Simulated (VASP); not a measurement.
# Gap, carriers and strain in AlN, part 5 of 9

Aim: the gap of AlN, the masses at its band edges and their response to strain. The start is a cell from a database of measured crystal structures.

VASP 6.6.1, plane waves and PAW; the level of theory is named at each step.

So far, least gap on mesh and path (eV): step 3 (bands on a dense mesh) 4.22; step 6 (k-mesh 10×10×6, points per path segment 16) 4.22.

The database entry behind the starting cell differs from later determinations by our own check (inner coordinate u about 0.002 short), so it need not match the best structure at ambient conditions.

### 7. Strained cell, atoms relaxed, strain hydrostatic -0.5 %

Level of this step: LDA; plane waves and PAW (Al, N) (VASP).

Strain can move atoms inside the cell where symmetry leaves them free, so a relaxation comes before the gap is read.

INCAR

```
SYSTEM = AlN
PREC = Accurate
ENCUT = 520
EDIFF = 1E-06
NELM = 100
ISMEAR = 0
SIGMA = 0.02
LREAL = .FALSE.
ALGO = Normal
GGA = CA
NBANDS = 14
LORBIT = 11
LWAVE = .FALSE.
LCHARG = .FALSE.
KPAR = 4
IBRION = 2
NSW = 30
ISIF = 2
EDIFFG = -0.003
```

POSCAR

```
AlN
1.0
    3.0974350000      0.0000000000      0.0000000000
   -1.5487175000      2.6824573150      0.0000000000
    0.0000000000      0.0000000000      4.9560950000
Al N
2 2
Direct
    0.3333330000      0.6666670000      0.9990641187
    0.6666670000      0.3333330000      0.4990641187
    0.3333330000      0.6666670000      0.3809358813
    0.6666670000      0.3333330000      0.8809358813
```

KPOINTS

```
Automatic mesh
0
Gamma
10 10 6
0 0 0
```

PAW data sets: Al and N (LDA family, release 64).

On the command line:

```sh
mpirun -np 4 vasp_std
```

The log of the run:

```text
[... set-up lines as in an earlier step ...]
 entering main loop
       N       E                     dE             d eps       ncg     rms          rms(c)
DAV:   1     0.421230103649E+02    0.42123E+02   -0.75634E+03  1568   0.103E+03
DAV:   2    -0.344420603520E+02   -0.76565E+02   -0.70433E+02  2208   0.196E+02
DAV:   3    -0.379292491891E+02   -0.34872E+01   -0.34748E+01  2084   0.434E+01
DAV:   4    -0.379499437030E+02   -0.20695E-01   -0.20692E-01  1772   0.402E+00
DAV:   5    -0.379501541246E+02   -0.21042E-03   -0.21038E-03  2096   0.398E-01    0.123E+01
DAV:   6    -0.329461118559E+02    0.50040E+01   -0.14194E+01  1826   0.275E+01    0.443E+00
DAV:   7    -0.329006283545E+02    0.45484E-01   -0.67552E-01  1868   0.534E+00    0.281E+00
DAV:   8    -0.328453530377E+02    0.55275E-01   -0.83594E-02  1874   0.259E+00    0.390E-01
DAV:   9    -0.328406279271E+02    0.47251E-02   -0.11518E-02  2072   0.761E-01    0.218E-01
DAV:  10    -0.328407975017E+02   -0.16957E-03   -0.78904E-04  1784   0.197E-01    0.110E-01
DAV:  11    -0.328407428568E+02    0.54645E-04   -0.11552E-04  1958   0.855E-02    0.207E-02
DAV:  12    -0.328407424534E+02    0.40342E-06   -0.19264E-06  1802   0.113E-02
   1 F= -.32840742E+02 E0= -.32840742E+02  d E =-.328407E+02
 curvature:   0.00 expect dE= 0.000E+00 dE for cont linesearch  0.000E+00
 trial: gam= 0.00000 g(F)=  0.907E-05 g(S)=  0.000E+00 ort = 0.000E+00 (trialstep = 0.100E+01)
 search vector abs. value=  0.907E-05
 bond charge predicted
       N       E                     dE             d eps       ncg     rms          rms(c)
DAV:   1    -0.328407454715E+02   -0.26147E-05   -0.93341E-04  1676   0.244E-01    0.542E-03
DAV:   2    -0.328407458495E+02   -0.37793E-06   -0.11649E-05  2066   0.260E-02    0.319E-03
DAV:   3    -0.328407454579E+02    0.39160E-06   -0.46280E-07  1150   0.739E-03
   2 F= -.32840745E+02 E0= -.32840745E+02  d E =-.300449E-05
 trial-energy change:   -0.000003  1 .order   -0.000004   -0.000009    0.000002
 step:   0.8169(harm=  0.8169)  dis= 0.00027  next Energy=   -32.840746 (dE=-0.370E-05)
 reached required accuracy - stopping structural energy minimisation
```

Elapsed: 11 s, on 4 MPI ranks of AMD EPYC 7R43, shared host; peak memory 0.48 GiB.

Parts of OUTCAR (step 7):

```text
   ENCUT  =  520.0 eV  38.22 Ry    6.18 a.u.   5.76  5.76  9.22*2*pi/ulx,y,z

   NELECT =      16.0000    total number of electrons

 E-fermi :   6.1396

 k-point     1 :       0.0000    0.0000    0.0000
  band No.  band energies     occupation
    ...
      4       5.1470      2.00000
      5       5.1470      2.00000
      6       5.8073      2.00000
      7       5.8073      2.00000
      8       6.0355      2.00000
      9      10.3846      0.00000
     10      12.6901      0.00000
     11      16.6247      0.00000
     12      17.0698      0.00000
     13      17.0698      0.00000
    ...

  Total       -0.2981307     -0.2981307     -0.2513905      0.0000000      0.0000000      0.0000000
  in kB      -11.5995905    -11.5995898     -9.7810333      0.0000000      0.0000000      0.0000000
  external PRESSURE =     -10.9934046 kB  Pullay stress =       0.0000000 kB

 POSITION                                       TOTAL-FORCE (eV/Angst)
 -----------------------------------------------------------------------------------
     -0.00000      1.78831      4.95113         0.000000     -0.000000      0.001537
      1.54872      0.89415      2.47308        -0.000000     -0.000000      0.001537
     -0.00000      1.78831      1.88829         0.000000     -0.000000     -0.001537
      1.54872      0.89415      4.36633        -0.000000      0.000000     -0.001537
 -----------------------------------------------------------------------------------
    total drift:                               -0.000846      0.000488      0.000205

  FREE ENERGIE OF THE ION-ELECTRON SYSTEM (eV)
  ---------------------------------------------------
  free  energy   TOTEN  =       -32.8407454579 eV

  energy  without entropy=      -32.8407454579  energy(sigma->0) =      -32.84074546

[... 5 parts as in an earlier step ...]

[... 12 further parts left out ...]
```

CONTCAR:

```
AlN
   1.00000000000000
     3.0974349999999999    0.0000000000000000    0.0000000000000000
    -1.5487175000000000    2.6824573150000002    0.0000000000000000
     0.0000000000000000    0.0000000000000000    4.9560950000000004
  Al              N
     2     2
Direct
     0.3333330000000032    0.6666669999999968    0.9989973997812579
     0.6666669999999968    0.3333330000000032    0.4989973997812579
     0.3333330000000032    0.6666669999999968    0.3810026002187376
     0.6666669999999968    0.3333330000000032    0.8810026002187376
```

Hardly anything moved in the relaxation; the energy changed by under 0.2 meV an atom.

Numbers from this step:

```yaml
scf_cycles: 15
bands: 14
free_energy_toten: -32.84 eV
fermi_energy: 6.140 eV
pressure: -1.099 GPa
gap_on_the_k_mesh: 4.349 eV
least_direct_gap_on_the_k_mesh: 4.349 eV
```

### 8. Bands of the strained cell, strain hydrostatic -0.5 %

The gap is read at the strained, relaxed geometry.

Edit INCAR of step 7 so:

```diff
@@ -10,3 +10,3 @@
 GGA = CA
-NBANDS = 14
+NBANDS = 22
 LORBIT = 11
@@ -15,5 +15,2 @@
 KPAR = 4
-IBRION = 2
-NSW = 30
 ISIF = 2
-EDIFFG = -0.003
```

POSCAR

```
AlN
1.0
    3.0974350000      0.0000000000      0.0000000000
   -1.5487175000      2.6824573150      0.0000000000
    0.0000000000      0.0000000000      4.9560950000
Al N
2 2
Direct
    0.3333330000      0.6666670000      0.9989973998
    0.6666670000      0.3333330000      0.4989973998
    0.3333330000      0.6666670000      0.3810026002
    0.6666670000      0.3333330000      0.8810026002
```

KPOINTS is that of step 7.

KPOINTS_OPT

```
Line mode
16
Line-mode
Reciprocal
  0.00000000   0.00000000   0.00000000 GAMMA
  0.50000000   0.00000000   0.00000000 M

  0.50000000   0.00000000   0.00000000 M
  0.33333333   0.33333333   0.00000000 K

  0.33333333   0.33333333   0.00000000 K
  0.00000000   0.00000000   0.00000000 GAMMA

  0.00000000   0.00000000   0.00000000 GAMMA
  0.00000000   0.00000000   0.50000000 A

  0.00000000   0.00000000   0.50000000 A
  0.50000000   0.00000000   0.50000000 L

  0.50000000   0.00000000   0.50000000 L
  0.33333333   0.33333333   0.50000000 H

  0.33333333   0.33333333   0.50000000 H
  0.00000000   0.00000000   0.50000000 A

  0.50000000   0.00000000   0.50000000 L
  0.50000000   0.00000000   0.00000000 M

  0.33333333   0.33333333   0.00000000 K
  0.33333333   0.33333333   0.50000000 H
```

On the command line:

```sh
mpirun -np 4 vasp_std
```

The log of the run:

```text
[... set-up lines as in an earlier step ...]
 entering main loop
       N       E                     dE             d eps       ncg     rms          rms(c)
DAV:   1     0.308443188582E+02    0.30844E+02   -0.70035E+03  2464   0.657E+02
DAV:   2    -0.355136119447E+02   -0.66358E+02   -0.62756E+02  3072   0.150E+02
DAV:   3    -0.379378792079E+02   -0.24243E+01   -0.24098E+01  3084   0.259E+01
DAV:   4    -0.379499386270E+02   -0.12059E-01   -0.12059E-01  2848   0.215E+00
DAV:   5    -0.379500599705E+02   -0.12134E-03   -0.12134E-03  3090   0.209E-01    0.123E+01
DAV:   6    -0.329519116344E+02    0.49981E+01   -0.76201E+00  2794   0.175E+01    0.422E+00
DAV:   7    -0.329038426244E+02    0.48069E-01   -0.52722E-01  3040   0.371E+00    0.290E+00
DAV:   8    -0.328436732823E+02    0.60169E-01   -0.74848E-02  2734   0.175E+00    0.401E-01
DAV:   9    -0.328406273950E+02    0.30459E-02   -0.45454E-03  3028   0.442E-01    0.237E-01
DAV:  10    -0.328408289254E+02   -0.20153E-03   -0.79704E-04  2650   0.146E-01    0.155E-01
DAV:  11    -0.328407463706E+02    0.82555E-04   -0.11030E-04  2944   0.631E-02    0.258E-02
DAV:  12    -0.328407456148E+02    0.75580E-06   -0.20338E-06  2814   0.830E-03
   1 F= -.32840746E+02 E0= -.32840746E+02  d E =-.173961E-21
 Start KPOINTS_OPT (optional k-point list driver)
k-point batch [1-56\144]
       N       E                     dE             ncg
DAV:   1     0.428572370623E+04   -0.18687E+05     2464
DAV:   2     0.941805305415E+03   -0.33439E+04     3090
DAV:   3     0.809665154388E+03   -0.13214E+03     3070
DAV:   4     0.809021579145E+03   -0.64358E+00     2812
DAV:   5     0.809015129611E+03   -0.64495E-02     3010
DAV:   6     0.809015035092E+03   -0.94519E-04     2812
DAV:   7     0.809015033691E+03   -0.14013E-05     2540
DAV:   8     0.809015033517E+03   -0.17315E-06     1998
[...]
k-point batch [113-144\144]
       N       E                     dE             ncg
DAV:   1     0.150156540098E+05   -0.19946E+05     1408
DAV:   2     0.132372496197E+05   -0.17784E+04     1802
DAV:   3     0.131725665991E+05   -0.64683E+02     1780
DAV:   4     0.131722418839E+05   -0.32472E+00     1642
DAV:   5     0.131722384954E+05   -0.33885E-02     1762
DAV:   6     0.131722384456E+05   -0.49796E-04     1630
DAV:   7     0.131722384448E+05   -0.73584E-06     1494
```

Elapsed: 30 s, on 4 MPI ranks; peak memory 0.63 GiB.

Parts of OUTCAR (step 8):

```text
   NELECT =      16.0000    total number of electrons

 E-fermi :   6.1609

 k-point     1 :       0.0000    0.0000    0.0000
  band No.  band energies     occupation
    ...
      4       5.1472      2.00000
      5       5.1472      2.00000
      6       5.8076      2.00000
      7       5.8076      2.00000
      8       6.0357      2.00000
      9      10.3847      0.00000
     10      12.6901      0.00000
     11      16.6249      0.00000
     12      17.0697      0.00000
     13      17.0697      0.00000
    ...

  Total       -0.3042624     -0.3042624     -0.2594346      0.0000000      0.0000000      0.0000000
  in kB      -11.8381621    -11.8381614    -10.0940135      0.0000000      0.0000000      0.0000000
  external PRESSURE =     -11.2567790 kB  Pullay stress =       0.0000000 kB

 POSITION                                       TOTAL-FORCE (eV/Angst)
 -----------------------------------------------------------------------------------
     -0.00000      1.78831      4.95113        -0.000000     -0.000000      0.001765
      1.54872      0.89415      2.47308        -0.000000     -0.000000      0.001765
     -0.00000      1.78831      1.88829         0.000000     -0.000000     -0.001765
      1.54872      0.89415      4.36633        -0.000000      0.000000     -0.001765
 -----------------------------------------------------------------------------------
    total drift:                               -0.000846      0.000488     -0.000531

  FREE ENERGIE OF THE ION-ELECTRON SYSTEM (eV)
  ---------------------------------------------------
  free  energy   TOTEN  =       -32.8407456148 eV

  energy  without entropy=      -32.8407456148  energy(sigma->0) =      -32.84074561

[... 9 parts as in an earlier step ...]

[... 8 further parts left out ...]
```

This step gave:

| Item | Value |
| --- | --- |
| SCF cycles | 12 |
| bands | 22 |
| Fermi energy | 6.161 eV |
| pressure | -1.126 GPa |
| least gap on mesh and path | 4.349 eV |
| least direct gap on mesh and path | 4.349 eV |

Electronic bands along the path, in eV, zero at the valence-band top; v1 is the highest filled band, c1 the lowest empty one:

| point | v4 | v3 | v2 | v1 | c1 | c2 | c3 | c4 |
| --- | --- | --- | --- | --- | --- | --- | --- | --- |
| Γ | -0.89 | -0.23 | -0.23 | 0.00 | 4.35 | 6.65 | 10.59 | 11.03 |
| M | -3.42 | -2.14 | -1.83 | -0.71 | 5.69 | 5.71 | 8.20 | 10.23 |
| K | -3.85 | -2.52 | -2.44 | -2.44 | 4.90 | 8.28 | 9.61 | 9.61 |
| Γ | -0.89 | -0.23 | -0.23 | 0.00 | 4.35 | 6.65 | 10.59 | 11.03 |
| A | -0.57 | -0.57 | -0.57 | -0.57 | 6.53 | 6.53 | 10.25 | 10.25 |
| L | -1.50 | -1.50 | -1.39 | -1.39 | 5.23 | 5.23 | 9.15 | 9.15 |
| H | -3.97 | -3.97 | -0.81 | -0.81 | 7.33 | 7.33 | 7.77 | 7.77 |
| A | -0.57 | -0.57 | -0.57 | -0.57 | 6.53 | 6.53 | 10.25 | 10.25 |
| jump to L | -1.50 | -1.50 | -1.39 | -1.39 | 5.23 | 5.23 | 9.15 | 9.15 |
| M | -3.42 | -2.14 | -1.83 | -0.71 | 5.69 | 5.71 | 8.20 | 10.23 |
| jump to K | -3.85 | -2.52 | -2.44 | -2.44 | 4.90 | 8.28 | 9.61 | 9.61 |
| H | -3.97 | -3.97 | -0.81 | -0.81 | 7.33 | 7.33 | 7.77 | 7.77 |

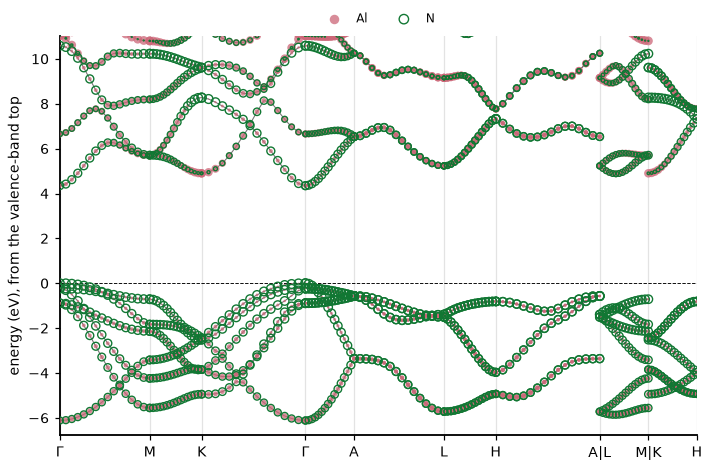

Electronic bands along the path; dots are coloured as in the legend, and their area grows with the weight.

Between step 6 and this run (strain hydrostatic -0.5 %) the value for the least gap on mesh and path moves from 4.22 eV to 4.35 eV.

### 9. Strained cell, atoms relaxed, strain hydrostatic 0.5 %

Edit INCAR of step 8 so:

```diff
@@ -10,3 +10,3 @@
 GGA = CA
-NBANDS = 22
+NBANDS = 14
 LORBIT = 11
@@ -15,2 +15,5 @@
 KPAR = 4
+IBRION = 2
+NSW = 30
 ISIF = 2
+EDIFFG = -0.003
```

POSCAR

```
AlN
1.0
    3.1285650000      0.0000000000      0.0000000000
   -1.5642825000      2.7094166850      0.0000000000
    0.0000000000      0.0000000000      5.0059050000
Al N
2 2
Direct
    0.3333330000      0.6666670000      0.9990641187
    0.6666670000      0.3333330000      0.4990641187
    0.3333330000      0.6666670000      0.3809358813
    0.6666670000      0.3333330000      0.8809358813
```

KPOINTS is that of step 8.

On the command line:

```sh
mpirun -np 4 vasp_std
```

The log of the run:

```text
[... set-up lines as in an earlier step ...]
 entering main loop
       N       E                     dE             d eps       ncg     rms          rms(c)
DAV:   1     0.429105191715E+02    0.42911E+02   -0.75081E+03  1568   0.102E+03
DAV:   2    -0.340832594533E+02   -0.76994E+02   -0.70450E+02  2170   0.192E+02
DAV:   3    -0.377669181124E+02   -0.36837E+01   -0.36685E+01  2102   0.444E+01
DAV:   4    -0.377889436154E+02   -0.22026E-01   -0.22023E-01  1754   0.416E+00
[...]
DAV:  10    -0.328093533577E+02   -0.18626E-03   -0.89476E-04  1748   0.199E-01    0.114E-01
DAV:  11    -0.328092963511E+02    0.57007E-04   -0.12079E-04  1994   0.865E-02    0.219E-02
DAV:  12    -0.328092958279E+02    0.52318E-06   -0.23113E-06  1796   0.123E-02
   1 F= -.32809296E+02 E0= -.32809296E+02  d E =-.328093E+02
[...]
N       E                     dE             d eps       ncg     rms          rms(c)
DAV:   1    -0.328092987312E+02   -0.23801E-05   -0.79265E-04  1664   0.224E-01    0.464E-03
DAV:   2    -0.328092991303E+02   -0.39912E-06   -0.99872E-06  2042   0.238E-02
   2 F= -.32809299E+02 E0= -.32809299E+02  d E =-.330239E-05
 trial-energy change:   -0.000003  1 .order   -0.000004   -0.000008    0.000001
 step:   0.9216(harm=  0.9216)  dis= 0.00028  next Energy=   -32.809299 (dE=-0.357E-05)
 reached required accuracy - stopping structural energy minimisation
```

Elapsed: 11 s, on 4 MPI ranks; peak memory 0.5 GiB; 40 s of CPU time.

From OUTCAR (step 9):

```text
  Total       -1.9075201     -1.9075200     -1.7210171      0.0000000      0.0000000     -0.0000000
  in kB      -72.0238142    -72.0238098    -64.9818682      0.0000000      0.0000000     -0.0000000
  external PRESSURE =     -69.6764974 kB  Pullay stress =       0.0000000 kB

 POSITION                                       TOTAL-FORCE (eV/Angst)
 -----------------------------------------------------------------------------------
     -0.00000      1.80628      5.00153        -0.000000     -0.000000     -0.000538
      1.56428      0.90314      2.49857        -0.000000      0.000000     -0.000538
     -0.00000      1.80628      1.90662         0.000000     -0.000000      0.000538
      1.56428      0.90314      4.40958        -0.000000      0.000000      0.000538
 -----------------------------------------------------------------------------------
    total drift:                               -0.000855      0.000494     -0.000311

  FREE ENERGIE OF THE ION-ELECTRON SYSTEM (eV)
  ---------------------------------------------------
  free  energy   TOTEN  =       -32.8092991303 eV

  energy  without entropy=      -32.8092991303  energy(sigma->0) =      -32.80929913

[... 2 parts as in an earlier step ...]

[... 2 further parts left out ...]
[key lines of the parts left out:]
E-fermi :   5.8828
```

No atom moved by 0.005 Å in the relaxation.

### 10. Bands of the strained cell, strain hydrostatic 0.5 %

Edit INCAR of step 9 so:

```diff
@@ -10,3 +10,3 @@
 GGA = CA
-NBANDS = 14
+NBANDS = 22
 LORBIT = 11
@@ -15,5 +15,2 @@
 KPAR = 4
-IBRION = 2
-NSW = 30
 ISIF = 2
-EDIFFG = -0.003
```

POSCAR

```
AlN
1.0
    3.1285650000      0.0000000000      0.0000000000
   -1.5642825000      2.7094166850      0.0000000000
    0.0000000000      0.0000000000      5.0059050000
Al N
2 2
Direct
    0.3333330000      0.6666670000      0.9991251382
    0.6666670000      0.3333330000      0.4991251382
    0.3333330000      0.6666670000      0.3808748618
    0.6666670000      0.3333330000      0.8808748618
```

KPOINTS is that of step 9.

KPOINTS_OPT is that of step 8.

On the command line:

```sh
mpirun -np 4 vasp_std
```

The log of the run:

```text
[... set-up lines as in an earlier step ...]
 entering main loop
       N       E                     dE             d eps       ncg     rms          rms(c)
DAV:   1     0.302552707296E+02    0.30255E+02   -0.69365E+03  2464   0.650E+02
DAV:   2    -0.352152271946E+02   -0.65470E+02   -0.61440E+02  3060   0.146E+02
DAV:   3    -0.377764723966E+02   -0.25612E+01   -0.25460E+01  3094   0.266E+01
DAV:   4    -0.377891329426E+02   -0.12661E-01   -0.12660E-01  2806   0.219E+00
[...]
DAV:  10    -0.328093960065E+02   -0.22404E-03   -0.86561E-04  2704   0.153E-01    0.174E-01
DAV:  11    -0.328092999578E+02    0.96049E-04   -0.12479E-04  2920   0.669E-02    0.289E-02
DAV:  12    -0.328092990197E+02    0.93814E-06   -0.22081E-06  2864   0.852E-03
   1 F= -.32809299E+02 E0= -.32809299E+02  d E =-.438392E-11
 Start KPOINTS_OPT (optional k-point list driver)
k-point batch [1-56\144]
       N       E                     dE             ncg
DAV:   1     0.411681778945E+04   -0.16724E+05     2464
DAV:   2     0.745349232410E+03   -0.33715E+04     3070
DAV:   3     0.604776714596E+03   -0.14057E+03     3038
DAV:   4     0.604084255189E+03   -0.69246E+00     2824
DAV:   5     0.604077101339E+03   -0.71539E-02     3004
DAV:   6     0.604076992356E+03   -0.10898E-03     2776
DAV:   7     0.604076990645E+03   -0.17110E-05     2596
DAV:   8     0.604076990444E+03   -0.20124E-06     1968
[...]
k-point batch [113-144\144]
       N       E                     dE             ncg
DAV:   1     0.144169441556E+05   -0.19365E+05     1408
DAV:   2     0.125794786143E+05   -0.18375E+04     1848
DAV:   3     0.125108645621E+05   -0.68614E+02     1756
DAV:   4     0.125104953781E+05   -0.36918E+00     1630
DAV:   5     0.125104914157E+05   -0.39624E-02     1728
DAV:   6     0.125104913555E+05   -0.60161E-04     1618
DAV:   7     0.125104913546E+05   -0.91737E-06     1476
```

Wall time 32 s (4 MPI ranks); peak memory 0.61 GiB; 2 min of CPU time.

Parts of OUTCAR (step 10):

```text
  Total       -1.9177120     -1.9177119     -1.7254535      0.0000000     -0.0000000      0.0000000
  in kB      -72.4086386    -72.4086342    -65.1493757      0.0000000     -0.0000000      0.0000000
  external PRESSURE =     -69.9888828 kB  Pullay stress =       0.0000000 kB

 POSITION                                       TOTAL-FORCE (eV/Angst)
 -----------------------------------------------------------------------------------
     -0.00000      1.80628      5.00153         0.000000      0.000000     -0.000947
      1.56428      0.90314      2.49857        -0.000000      0.000000     -0.000947
     -0.00000      1.80628      1.90662         0.000000     -0.000000      0.000947
      1.56428      0.90314      4.40958        -0.000000      0.000000      0.000947
 -----------------------------------------------------------------------------------
    total drift:                               -0.000855      0.000494      0.000459

  FREE ENERGIE OF THE ION-ELECTRON SYSTEM (eV)
  ---------------------------------------------------
  free  energy   TOTEN  =       -32.8092990197 eV

  energy  without entropy=      -32.8092990197  energy(sigma->0) =      -32.80929902

[... 2 parts as in an earlier step ...]

[... 1 further part left out ...]
[key lines of the parts left out:]
E-fermi :   5.8204
```

The run ends at a pressure of -7.00 GPa, with forces up to 9.5e-4 eV/Å.

(Continued in part 6 of 9.)

[Lines on the potential files, build, host, timing and source positions are cut from VASP's logs without a mark.]

[Logs are printed without paths, hosts, clocks, repeated set-up lines and the standing remarks that a program may print on its own settings, such as how far it seeks lower states.]

[Hosts, paths, dates, database ids (printed as entryN), source tags and the programs' standing remarks are cut or masked in the printed files.]

[In band tables of VASP the shares of atoms and orbitals are scaled to a sum of 1 inside the atoms' spheres.]
